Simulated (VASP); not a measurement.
# CdS and CdSe side by side

CdS and CdSe in one structure type (P6₃mc), both computed with TB-mBJ and spin–orbit coupling in VASP. They differ in one element alone, S and Se, which stand in one column of the periodic table. Each panel has its zero at its own valence-band top.

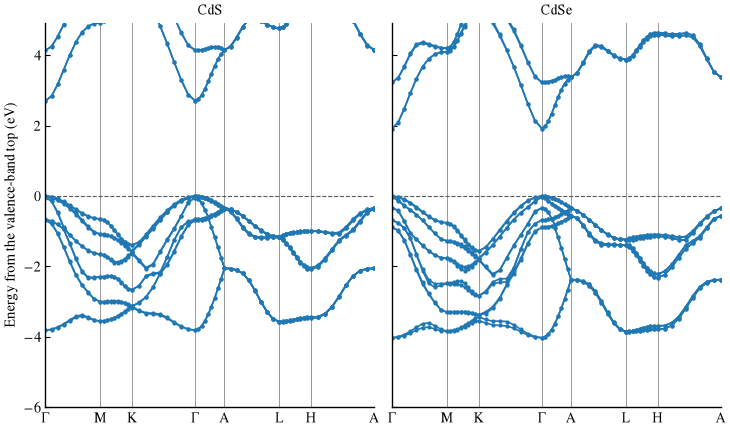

| compound | a (Å) | gap on the path (eV) | kind | valence top | conduction bottom |
| --- | --- | --- | --- | --- | --- |
| CdS | 4.15 | 2.70 | direct | Γ | Γ |
| CdSe | 4.30 | 1.91 | direct | Γ | Γ |

From CdS to CdSe the gap falls, from 2.70 to 1.91 eV. Both gaps are direct on this path. Spin–orbit coupling is included.

Wall times of the underlying runs (VASP, SCF and bands, TB-mBJ, spin-orbit, 4 atoms, k-mesh 6×6×4, cutoff 350 eV), on shared hosts:

| formula | hardware | wall time |
| --- | --- | --- |
| CdS | 4 MPI ranks of AMD EPYC 7R43 (Zen 3) | 8.9 min |
| CdSe | 8 MPI ranks of Intel Xeon Platinum 8259CL at 2.50GHz (Skylake/Cascade Lake) | 5.7 min |
